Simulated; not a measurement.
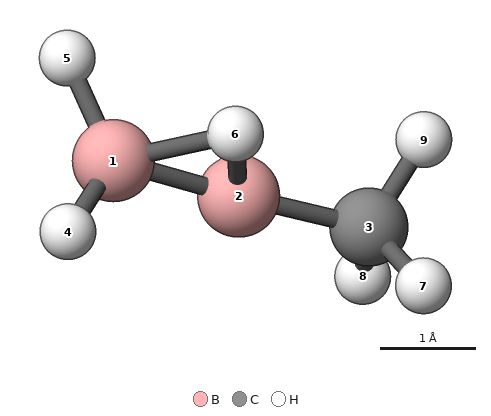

**Figure 1.** The input geometry (ball-and-stick view, seen at a tilt; atoms are numbered from 1 in the order of the input).

Single-point calculation, with input and output: CH6B2

System: CH6B2.
Method: RKS PBE-D4/def2-TZVPP.

The geometry comes from this level: PBE0-D4/def2-TZVP.

Output:
```
Functional definition: PBE
  name "PBE"
  cite "Perdew, Burke & Ernzerhof, Phys. Rev. Lett. 77, 3865 (1996) doi:10.1103/PhysRevLett.77.3865"
  parent pbe
  parameter kappa = 0.804
  parameter beta = 0.06672455060314922
  exchange = pbe_x(kappa = kappa, mu = beta*pi^2/3)
  correlation = pbe_c(beta = beta)
872 factors; their error is unknown
mean field evaluation 1: about -2472.2330 eV, gradient 6.4e1 eV
mean field evaluation 2: about -2466.1125 eV, gradient 7.4e1 eV
mean field evaluation 4: about -2482.5622 eV, gradient 6.7e0 eV
mean field evaluation 8: about -2482.7103 eV, gradient 5.7e-2 eV
mean field evaluation 16: about -2482.6907 eV, gradient 1.5e-5 eV
mean field -2482.69070251 eV, -91.2372004890 hartree, gradient 1.5e-5 eV, S^2 0.000000; 0 other end points of the search recorded, 0 dependent functions left out
reference -2482.69074652 eV, -91.2372021063 hartree; 11, 11 occupied and 166, 166 virtual orbitals, 872 factors
Total energy: -2482.79583638 eV, -91.2410640875 hartree
```

This output came from the following input.

The input:
```yaml
crystal:
  periodic: [false, false, false]
  atoms:
    - {symbol: B, position_ang: [-0.800549, 0.634310, -0.635419]}
    - {symbol: B, position_ang: [0.202226, -0.203174, 0.167828]}
    - {symbol: C, position_ang: [1.170518, -0.978887, 1.063032]}
    - {symbol: H, position_ang: [-1.949004, 0.293898, -0.685831]}
    - {symbol: H, position_ang: [-0.456825, 1.677683, -1.115157]}
    - {symbol: H, position_ang: [-0.542714, 0.781601, 0.741705]}
    - {symbol: H, position_ang: [0.622082, -1.454646, 1.883963]}
    - {symbol: H, position_ang: [1.727357, -1.745800, 0.523563]}
    - {symbol: H, position_ang: [1.883004, -0.290499, 1.531406]}
basis:
  gaussian: {orbitals: def2-TZVPP}
hamiltonian: {xc: pbe, dispersion: d4}
```

Command:
```bash
dft run in.yaml --threads 2 --pin off --events-out ev --progress --plain --max-ram 4352MiB
```

Summary:

- outcome: converged
- total energy: −2482.7958 eV
- mean-field energy: −2482.6907 eV
- dispersion energy: −0.1051 eV
- SCF solution under orbital rotations: stable
- hardware: 2 threads of Intel Xeon, 11 GiB of memory available, shared host
- wall time: 0.7 s (CPU time 1.2 s)
- peak memory: 0.17 GiB
